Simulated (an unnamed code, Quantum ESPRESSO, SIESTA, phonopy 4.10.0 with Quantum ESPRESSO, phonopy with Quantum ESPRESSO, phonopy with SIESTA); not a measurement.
# Li3ClO (Pm-3m): converging finite-displacement phonons

Aim: how the phonons of Li3ClO (Pm-3m) from displaced cells move with one setting.

Calculated with Quantum ESPRESSO 7.5; DFT LDA, scalar-relativistic, plane waves, JTH PAW pseudopotentials (first level).

### 1. The starting structure

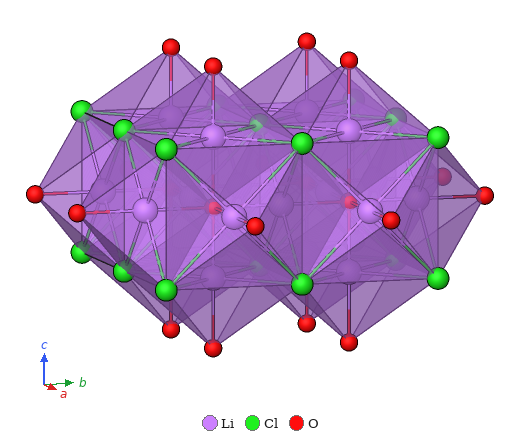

Start, viewed slightly off an axis; lithium purple, chlorine green, oxygen red. 2×2×1 cells are drawn. Some periodic images of atoms are drawn too.

Structure file:

```cif
data_structure
_symmetry_space_group_name_H-M 'P 1'
_symmetry_Int_Tables_number 1
_cell_length_a 3.9083
_cell_length_b 3.9083
_cell_length_c 3.9083
_cell_angle_alpha 90.000
_cell_angle_beta 90.000
_cell_angle_gamma 90.000
_cell_volume 59.70
loop_
_atom_site_label
_atom_site_type_symbol
_atom_site_fract_x
_atom_site_fract_y
_atom_site_fract_z
_atom_site_occupancy
Li1 Li 0.00000 0.50000 0.50000 1
Li2 Li 0.50000 0.00000 0.50000 1
Li3 Li 0.50000 0.50000 0.00000 1
Cl4 Cl 0.00000 0.00000 0.00000 1
O5 O 0.50000 0.50000 0.50000 1
```

### 2. A probe with smearing

A cheap run with smearing and empty bands tells whether the crystal has a gap, which sets the smearing width and the k meshes later on.

This step: DFT LDA, scalar-relativistic, plane waves, PAW; PAW set soft_1 (unnamed code).

Input file input.yaml:

```yaml
crystal:
  lattice:
    - [3.908337, 0.0, 0.0]
    - [0.0, 3.908337, 0.0]
    - [0.0, 0.0, 3.908337]
  atoms:
    - { symbol: Li, position: [0.0, 0.5, 0.5] }
    - { symbol: Li, position: [0.5, 0.0, 0.5] }
    - { symbol: Li, position: [0.5, 0.5, 0.0] }
    - { symbol: Cl, position: [0.0, 0.0, 0.0] }
    - { symbol: O, position: [0.5, 0.5, 0.5] }
kpoints:
  mp_grid: { grid: [6, 6, 6] }
hamiltonian:
  xc: lda
  pseudopotentials: { kind: paw, paw: { folder: soft_1 }, xc_functional: pbe }
scf:
  occupations: { method: gaussian, width: 0.1 }
output:
  forces: true
  stress: true
  eigenvalues: true
```

On the command line:

```
$ dft run input.yaml --threads 2 --pin off --max-ram 5120MiB --backend cpu --events-out ev --progress --plain --runs-dir out
```

Numbers of over 12 decimals in the logs are rounded to 6 here.

The program printed:

```text
Engine: dft, x86_64-unknown-linux-gnu
Pseudopotentials: kind: paw
Pseudopotential: Li, paw, valence charge 3, recommended cutoff 420 eV (normal), soft_1/Li.paw
Pseudopotential: Cl, paw, valence charge 7, recommended cutoff 420 eV (normal), soft_1/Cl.paw
Pseudopotential: O, paw, valence charge 6, recommended cutoff 420 eV (normal), soft_1/O.paw
Functional definition: SPW92
  exchange = slater_x
  correlation = pw_c
Crystal: 5 atoms, lattice volume = 59.700 Å³
Basis set: ecut = 420 eV, 1189 PW (Γ)
Bands: 16, of which v1, the nominal top of the filled ones, is band 11 counted from 1 (10 counted from 0)
Symmetry: 48 space group operations
Space group: Pm-3m (ITA 221), of the structure as read, at distance tolerance 3.9e-5 Å
k-points: 20 of 216
Non-local potential: Li, projectors of the file, l = 0: 3, l = 1: 2, l = 2: 1
Non-local potential: Cl, projectors of the file, l = 0: 2, l = 1: 2, l = 2: 1
[...]
--- Forces (eV/Å), atoms counted from 1 ---
  atom   1  Li     0.00000000     0.00000000    -0.00000000
  atom   2  Li    -0.00000000    -0.00000000    -0.00000000
  atom   3  Li     0.00000000     0.00000000    -0.00000000
  atom   4  Cl     0.00000000    -0.00000000     0.00000000
  atom   5  O      0.00000000    -0.00000000     0.00000000
  max |Σ_I F_I| component: 3.65e-29 eV/Å
--- Stress (GPa, compression-positive) ---
       -5.490739       0.000000       0.000000
        0.000000      -5.490739      -0.000000
        0.000000       0.000000      -5.490739
  P = ⅓ Tr σ = -5.4907 GPa (-54.907 kbar)
--- Band table (eV; the first three rows and the last of 20) ---
  k-point 0: bands = [... 7 lower, -0.2931, 2.1299, 2.1299, 2.1299, 7.2228, 9.5032, 9.5032, 14.0656, ... 1 higher]
  k-point 1: bands = [... 7 lower, -0.1717, 1.9441, 2.0198, 2.0198, 7.6678, 9.3551, 10.0809, 12.8006, ... 1 higher]
  k-point 2: bands = [... 7 lower, 0.1311, 1.7116, 1.7334, 1.7334, 8.4808, 9.0900, 11.2893, 11.7170, ... 1 higher]
  k-point 19: bands = [... 7 lower, -0.8883, 1.9211, 1.9211, 1.9211, 11.1104, 11.1104, 11.1104, 11.2595, ... 1 higher]
[key lines of the parts left out:]
SCF converged after 8 iterations
Free energy (F): -2211.181049 eV
Fermi energy:    4.935187 eV
```

The job ended after 1.9 s (2 threads of Intel Xeon at 2.50GHz (Skylake/Cascade Lake), shared host; peak memory 0.31 GiB).

Numbers from this step:

```yaml
pressure: -5.491 GPa
gap_on_the_k_mesh: 4.579 eV
volume_per_atom: 11.94 Å³
```

A gap of 4.6 eV opens on this mesh, so the crystal is taken as an insulator; the start stands at -5.5 GPa.

### 3. The level's own cell, Quantum ESPRESSO LDA

A level has its own equilibrium cell, which is sought here; levels that aren't relaxed below take the first one's cell. Plane waves with JTH PAW potentials: the basis doesn't move with the atoms and converges with the cutoff.

This step: DFT LDA, scalar-relativistic, plane waves, JTH PAW pseudopotentials (Quantum ESPRESSO 7.5).

Input file relax.py:

```python
import os
import numpy as np
from ase.io import read, write
from ase.calculators.espresso import Espresso, EspressoProfile
from ase.constraints import FixSymmetry
from ase.optimize import BFGS
from ase.filters import FrechetCellFilter

def calculator(label):
    return Espresso(profile=EspressoProfile(command='mpirun -n 2 pw.x -nk 2', pseudo_dir=os.path.abspath('pseudo')), directory=label,
                    pseudopotentials={'Li': 'Li.upf', 'Cl': 'Cl.upf', 'O': 'O.upf'}, kpts=(6, 6, 6),
                    input_data=dict(ecutwfc=68.0, ecutrho=340.0, occupations='smearing', smearing='gaussian', degauss=0.002, conv_thr=1e-10,
                                    mixing_beta=0.7, electron_maxstep=200, tprnfor=True, tstress=True))

atoms = read('POSCAR')
atoms.set_constraint(FixSymmetry(atoms, symprec=1e-3))
atoms.calc = calculator('relax')
opt = BFGS(FrechetCellFilter(atoms), trajectory='relax.traj')
if not opt.run(fmax=0.002, steps=80):
    raise RuntimeError('relaxation not converged')
print('cell', atoms.cell.cellpar().round(4), 'volume per atom', round(atoms.get_volume() / len(atoms), 4))
```

Input file POSCAR:

```
Li Cl O 
 1.0000000000000000
     3.9083370000000000    0.0000000000000000    0.0000000000000000
     0.0000000000000000    3.9083370000000000    0.0000000000000000
     0.0000000000000000    0.0000000000000000    3.9083370000000000
 Li  Cl  O  
   3   1   1
Direct
  0.0000000000000000  0.5000000000000000  0.5000000000000000
  0.5000000000000000  0.0000000000000000  0.5000000000000000
  0.5000000000000000  0.5000000000000000  0.0000000000000000
  0.0000000000000000  0.0000000000000000  0.0000000000000000
  0.5000000000000000  0.5000000000000000  0.5000000000000000
```

On the command line:

```
$ python relax.py
```

The program printed:

```text
[clock times left out]
Step          Energy          fmax
BFGS:    0    -2209.364430        0.383711
BFGS:    1    -2209.370557        0.372343
BFGS:    2    -2209.459444        0.047602
BFGS:    3    -2209.461066        0.004966
BFGS:    4    -2209.461052        0.000020
cell [ 3.7803  3.7803  3.7803 90.     90.     90.    ] volume per atom 10.8042
```

The steps of the relaxation:

```tsv
step	energy less that of the first step (eV)	volume (Å³)
1	0.0000	59.70
2	-0.0061	59.50
3	-0.0950	53.43
4	-0.0966	54.08
5	-0.0966	54.02
```

```tsv
conventional cell, symmetrised	before	after	change
a (Å)	3.908	3.780	-3.3 %
b (Å)	3.908	3.780	-3.3 %
c (Å)	3.908	3.780	-3.3 %
volume (Å³/atom)	11.94	10.80	-9.5 %
```

Final coordinates:

```
Li Cl O
1.0
     3.78025    0.00000    0.00000
     0.00000    3.78025    0.00000
     0.00000    0.00000    3.78025
Li Cl O
3 1 1
Cartesian
  0.0000 1.8901 1.8901
  1.8901 0.0000 1.8901
  1.8901 1.8901 0.0000
  0.0000 0.0000 0.0000
  1.8901 1.8901 1.8901
```

Numbers from this step:

```yaml
volume_per_atom: 10.80 Å³
```

The cutoff is raised for this step, since the stress converges more slowly than the forces and a low one would shrink the cell.

### 4. Displaced cells, Quantum ESPRESSO LDA (own cell)

At the zone centre all cells move alike, so single atoms of the unit cell are moved, by 0.02 Å along the few directions that symmetry leaves unlike. A plane-wave run of another program serves as the yardstick of the series.

Input file forces.py:

```python
import os
import numpy as np
from ase.io import read, write
from ase.calculators.espresso import Espresso, EspressoProfile
from glob import glob

def calculator(label):
    return Espresso(profile=EspressoProfile(command='mpirun -n 2 pw.x -nk 2', pseudo_dir=os.path.abspath('pseudo')), directory=label,
                    pseudopotentials={'Li': 'Li.upf', 'Cl': 'Cl.upf', 'O': 'O.upf'}, kpts=(6, 6, 6),
                    input_data=dict(ecutwfc=50.0, ecutrho=250.0, occupations='smearing', smearing='gaussian', degauss=0.002, conv_thr=1e-10,
                                    mixing_beta=0.7, electron_maxstep=200, tprnfor=True, tstress=False))

forces = []
for name in sorted(glob('POSCAR-*')):
    atoms = read(name, format='vasp')
    atoms.calc = calculator(name.replace('POSCAR', 'disp'))
    forces.append(atoms.get_forces())
    print(name, 'energy', round(atoms.get_potential_energy(), 6), 'eV  largest force', round(float(abs(forces[-1]).max()), 5), 'eV/A', flush=True)
np.save('forces.npy', np.array(forces))
```

Input file POSCAR:

```
Li Cl O 
 1.0000000000000000
     3.7802535999999978    0.0000000000000000    0.0000000000000000
     0.0000000000000000    3.7802535999999978    0.0000000000000000
     0.0000000000000000    0.0000000000000000    3.7802535999999978
 Li  Cl  O  
   3   1   1
Direct
  0.0000000000000000  0.4999999999999999  0.4999999999999999
  0.4999999999999999  0.0000000000000000  0.4999999999999999
  0.4999999999999999  0.4999999999999999  0.0000000000000000
  0.0000000000000000  0.0000000000000000  0.0000000000000000
  0.4999999999999999  0.4999999999999999  0.4999999999999999
```

Input file displace.py:

```python
import phonopy
from phonopy.interface.calculator import read_crystal_structure, write_supercells_with_displacements

cell, info = read_crystal_structure('POSCAR', interface_mode='vasp')
ph = phonopy.Phonopy(cell, supercell_matrix=[1, 1, 1], primitive_matrix='P')
ph.generate_displacements(distance=0.02)
write_supercells_with_displacements('vasp', ph.supercell, ph.supercells_with_displacements)
ph.save('phonopy_disp.yaml')
print(len(ph.supercells_with_displacements), 'displaced supercells of', len(ph.supercell), 'atoms')
```

On the command line:

```
$ python displace.py
$ python forces.py
```

The program printed:

```text
POSCAR-001 energy -2209.422869 eV  largest force 0.10423 eV/A
POSCAR-002 energy -2209.423322 eV  largest force 0.04735 eV/A
POSCAR-003 energy -2209.422011 eV  largest force 0.17545 eV/A
```

The largest force components lie between 0.047 and 0.18 eV/Å. The forces are taken at 50 Ry, well under the cutoff of the relaxation, so they carry a larger basis error.

### 5. Force constants by phonopy, Quantum ESPRESSO LDA (own cell)

Forces over shifts give the constants, symmetry fills in the rest, and the drift of the forces is removed so that the acoustic modes vanish at Γ.

Input file phonons.py:

```python
import numpy as np
import phonopy

ph = phonopy.load('phonopy_disp.yaml', produce_fc=False, is_nac=False)
f = np.load('forces.npy')
ph.forces = f - f.mean(axis=1, keepdims=True)
ph.produce_force_constants()
ph.symmetrize_force_constants()
ph.run_qpoints([[0, 0, 0]])
print('THz', np.round(ph.qpoints.frequencies[0], 3))
ph.set_irreps([0, 0, 0], degeneracy_tolerance=0.05)
ph.show_irreps()
```

On the command line:

```
$ python phonons.py
```

The program printed:

```text
THz [-0.     0.     0.     4.724  4.724  4.724  6.648  6.648  6.648 11.224
 11.224 11.224 18.103 18.103 18.103]

-------------------------------
  Irreducible representations
-------------------------------
q-point: [0. 0. 0.]
Point group: m-3m
Point group at q-point: m-3m

Original rotation matrices:

     1         2         3         4         5         6
 --------  --------  --------  --------  --------  --------
  1  0  0  -1  0  0   0 -1  0   0  1  0  -1  0  0   1  0  0
  0  1  0   0 -1  0   1  0  0  -1  0  0   0 -1  0   0  1  0
  0  0  1   0  0 -1   0  0  1   0  0 -1   0  0  1   0  0 -1

     7         8         9        10        11        12
 --------  --------  --------  --------  --------  --------
  0  1  0   0 -1  0   1  0  0  -1  0  0   0 -1  0   0  1  0
 -1  0  0   1  0  0   0 -1  0   0  1  0  -1  0  0   1  0  0
  0  0  1   0  0 -1   0  0 -1   0  0  1   0  0 -1   0  0  1

    13        14        15        16        17        18
 --------  --------  --------  --------  --------  --------
 -1  0  0   1  0  0   0  1  0   0 -1  0   0  0  1   0  0 -1
  0  1  0   0 -1  0   1  0  0  -1  0  0   1  0  0  -1  0  0
  0  0 -1   0  0  1   0  0 -1   0  0  1   0  1  0   0 -1  0

    19        20        21        22        23        24
 --------  --------  --------  --------  --------  --------
  0  0  1   0  0 -1   0  0  1   0  0 -1   0  0  1   0  0 -1
  0 -1  0   0  1  0  -1  0  0   1  0  0   0  1  0   0 -1  0
  1  0  0  -1  0  0   0 -1  0   0  1  0  -1  0  0   1  0  0

    25        26        27        28        29        30
 --------  --------  --------  --------  --------  --------
  0  0 -1   0  0  1   0  0 -1   0  0  1   0  0 -1   0  0  1
  1  0  0  -1  0  0   0 -1  0   0  1  0  -1  0  0   1  0  0
  0 -1  0   0  1  0  -1  0  0   1  0  0   0  1  0   0 -1  0

    31        32        33        34        35        36
 --------  --------  --------  --------  --------  --------
  0  0 -1   0  0  1   0  1  0   0 -1  0   1  0  0  -1  0  0
[...]
37        38        39        40        41        42
 --------  --------  --------  --------  --------  --------
[...]
43        44        45        46        47        48
 --------  --------  --------  --------  --------  --------
[...]
Transformation matrix:

 1.000  0.000  0.000
 0.000  1.000  0.000
 0.000  0.000  1.000

Rotation matrices after transformation matrix:

     E         i        C4        S4       C4^2       sgh
 --------  --------  --------  --------  --------  --------
[...]
C4        S4       C4^2       sgh       C2        sgd
 --------  --------  --------  --------  --------  --------
[...]
C4^2       sgh       C2        sgd       C3        S6
 --------  --------  --------  --------  --------  --------
[...]
C2        sgd       C3        S6        C4        S4
 --------  --------  --------  --------  --------  --------
[...]
C3        S6        C2        sgd       C3        S6
 --------  --------  --------  --------  --------  --------
[...]
C4        S4        C3        S6        C4        S4
 --------  --------  --------  --------  --------  --------
[...]
0  1  0   0 -1  0   0  0  1   0  0 -1   0  0  1   0  0 -1
  1  0  0  -1  0  0   1  0  0  -1  0  0   0 -1  0   0  1  0

    C3        S6        C2        sgd       C3        S6
 --------  --------  --------  --------  --------  --------
  0 -1  0   0  1  0  -1  0  0   1  0  0   0 -1  0   0  1  0
  0  0  1   0  0 -1   0  0  1   0  0 -1   0  0 -1   0  0  1
 -1  0  0   1  0  0   0  1  0   0 -1  0   1  0  0  -1  0  0

    C2        sgd       C3        S6        C4        S4
 --------  --------  --------  --------  --------  --------
 -1  0  0   1  0  0   0  1  0   0 -1  0   1  0  0  -1  0  0
  0  0 -1   0  0  1   0  0 -1   0  0  1   0  0 -1   0  0  1
  0 -1  0   0  1  0  -1  0  0   1  0  0   0  1  0   0 -1  0

Character table:

  1 (  -0.000): T1u
    ( 3,   0.0) ( 3, 180.0) ( 1,   0.0) ( 1, 180.0) ( 1, 180.0) ( 1,   0.0)
    ( 1,   0.0) ( 1, 180.0) ( 1, 180.0) ( 1,   0.0) ( 1, 180.0) ( 1,   0.0)
    ( 1, 180.0) ( 1,   0.0) ( 1, 180.0) ( 1,   0.0) ( 0,   0.0) ( 0,   0.0)
    ( 1, 180.0) ( 1,   0.0) ( 0,   0.0) ( 0,   0.0) ( 1,   0.0) ( 1, 180.0)
    ( 0,   0.0) ( 0,   0.0) ( 1, 180.0) ( 1,   0.0) ( 0,   0.0) ( 0,   0.0)
    ( 1,   0.0) ( 1, 180.0) ( 0,   0.0) ( 0,   0.0) ( 1,   0.0) ( 1, 180.0)
    ( 0,   0.0) ( 0,   0.0) ( 1, 180.0) ( 1,   0.0) ( 0,   0.0) ( 0,   0.0)
    ( 1, 180.0) ( 1,   0.0) ( 0,   0.0) ( 0,   0.0) ( 1,   0.0) ( 1, 180.0)

  4 (   4.724): T1u
    ( 3,   0.0) ( 3, 180.0) ( 1,   0.0) ( 1, 180.0) ( 1, 180.0) ( 1,   0.0)
    ( 1,   0.0) ( 1, 180.0) ( 1, 180.0) ( 1,   0.0) ( 1, 180.0) ( 1,   0.0)
    ( 1, 180.0) ( 1,   0.0) ( 1, 180.0) ( 1,   0.0) ( 0,   0.0) ( 0,   0.0)
    ( 1, 180.0) ( 1,   0.0) ( 0,   0.0) ( 0,   0.0) ( 1,   0.0) ( 1, 180.0)
    ( 0,   0.0) ( 0,   0.0) ( 1, 180.0) ( 1,   0.0) ( 0,   0.0) ( 0,   0.0)
    ( 1,   0.0) ( 1, 180.0) ( 0,   0.0) ( 0,   0.0) ( 1,   0.0) ( 1, 180.0)
    ( 0,   0.0) ( 0,   0.0) ( 1, 180.0) ( 1,   0.0) ( 0,   0.0) ( 0,   0.0)
    ( 1, 180.0) ( 1,   0.0) ( 0,   0.0) ( 0,   0.0) ( 1,   0.0) ( 1, 180.0)

  7 (   6.648): T2u
[...]
10 (  11.224): T1u
[...]
13 (  18.103): T1u
    ( 3,   0.0) ( 3, 180.0) ( 1,   0.0) ( 1, 180.0) ( 1, 180.0) ( 1,   0.0)
    ( 1,   0.0) ( 1, 180.0) ( 1, 180.0) ( 1,   0.0) ( 1, 180.0) ( 1,   0.0)
    ( 1, 180.0) ( 1,   0.0) ( 1, 180.0) ( 1,   0.0) ( 0,   0.0) ( 0,   0.0)
    ( 1, 180.0) ( 1,   0.0) ( 0,   0.0) ( 0,   0.0) ( 1,   0.0) ( 1, 180.0)
    ( 0,   0.0) ( 0,   0.0) ( 1, 180.0) ( 1,   0.0) ( 0,   0.0) ( 0,   0.0)
    ( 1,   0.0) ( 1, 180.0) ( 0,   0.0) ( 0,   0.0) ( 1,   0.0) ( 1, 180.0)
    ( 0,   0.0) ( 0,   0.0) ( 1, 180.0) ( 1,   0.0) ( 0,   0.0) ( 0,   0.0)
    ( 1, 180.0) ( 1,   0.0) ( 0,   0.0) ( 0,   0.0) ( 1,   0.0) ( 1, 180.0)
```

Worked out from the results:

```
highest optical zone-centre mode (no LO-TO term) : 603.9 cm⁻¹
lowest optical zone-centre mode                  : 157.6 cm⁻¹
```

No LO-TO term; unit eigenvectors of the mass-weighted matrix. The modes at Γ (shares of kinetic energy by element, %):

```tsv
mode	frequency (cm⁻¹)	symmetry	Li %	Cl %	O %
1	0.0	T1u	29	49	22
2	0.0	T1u	29	49	22
3	0.0	T1u	29	49	22
4	157.6	T1u	45	47	7
5	157.6	T1u	45	47	7
6	157.6	T1u	45	47	7
7	221.7	T2u	100	0	0
8	221.7	T2u	100	0	0
9	221.7	T2u	100	0	0
10	374.4	T1u	47	4	49
11	374.4	T1u	47	4	49
12	374.4	T1u	47	4	49
13	603.9	T1u	78	0	22
14	603.9	T1u	78	0	22
15	603.9	T1u	78	0	22
```

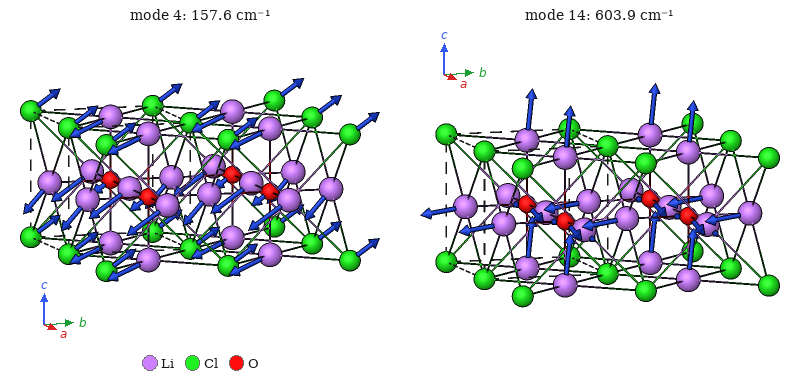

Displacement patterns of modes 4 and 14 at Γ; arrows are exaggerated. 2×2×1 cells are drawn. Some periodic images of atoms are drawn too.

The lowest optical mode at Γ lies at 158 cm⁻¹.

### 6. Displaced cells, k mesh 8×8×8

Forces are sums over the zone, so the k mesh is scanned at a fixed cell. Strictly confined atomic orbitals (TZP) keep the basis small; forces then carry an error of the basis and a ripple from the real-space grid.

This step: DFT LDA, numerical atomic orbitals (TZP), PseudoDojo norm-conserving pseudopotentials converted to PSML (SIESTA 5.4.2).

Input file forces.py:

```python
import os
import numpy as np
from ase.io import read, write
from ase.units import Rydberg
from ase.calculators.siesta import Siesta
from ase.calculators.siesta.parameters import Species
from glob import glob

def calculator(label):
    return Siesta(label='siesta', directory=label, command='mpirun -n 2 siesta < PREFIX.fdf > PREFIX.out', xc='PW92', basis_set='TZP',
                  energy_shift=0.01 * Rydberg, mesh_cutoff=800 * Rydberg, spin='non-polarized', pseudo_path=os.path.abspath('pseudo'), symlink_pseudos=True,
                  species=[Species(symbol=e, basis_set='TZP', pseudopotential=e + '.psml') for e in ['Li', 'Cl', 'O']],
                  fdf_arguments={'kgrid.MonkhorstPack': ['8 0 0 0.0', '0 8 0 0.0', '0 0 8 0.0'], 'SCF.DM.Tolerance': 1e-6, 'MaxSCFIterations': 200, 'SCF.MustConverge': True,
                                 'ElectronicTemperature': '0.01 eV', 'SCF.Mixer.Weight': 0.2, 'SCF.Mixer.History': 8, 'Diag.ParallelOverK': True, 'PAO.Polarization.NonPerturbative': True,
                                 'Grid.CellSampling': ['0.5 0.5 0.0', '0.5 0.0 0.5', '0.0 0.5 0.5']})

forces = []
for name in sorted(glob('POSCAR-*')):
    atoms = read(name, format='vasp')
    atoms.calc = calculator(name.replace('POSCAR', 'disp'))
    forces.append(atoms.get_forces())
    print(name, 'energy', round(atoms.get_potential_energy(), 6), 'eV  largest force', round(float(abs(forces[-1]).max()), 5), 'eV/A', flush=True)
np.save('forces.npy', np.array(forces))
```

POSCAR is that of step 4.

displace.py is that of step 4.

On the command line:

```
$ python displace.py
$ python forces.py
```

The program printed:

```text
POSCAR-001 energy -1482.887362 eV  largest force 0.1041 eV/A
POSCAR-002 energy -1482.887814 eV  largest force 0.04758 eV/A
POSCAR-003 energy -1482.886499 eV  largest force 0.17703 eV/A
```

The largest force components lie between 0.048 and 0.18 eV/Å.

[end of part 1 of 3]

[Host names and launcher messages were left out of these logs when they were recorded.]

[Logs are printed without paths, hosts, clocks, repeated set-up lines and the standing remarks that a program may print on its own settings, such as how far it seeks lower states.]

[Hosts, paths, dates, database ids (printed as entryN), source tags and the programs' standing remarks are cut or masked in the printed files.]
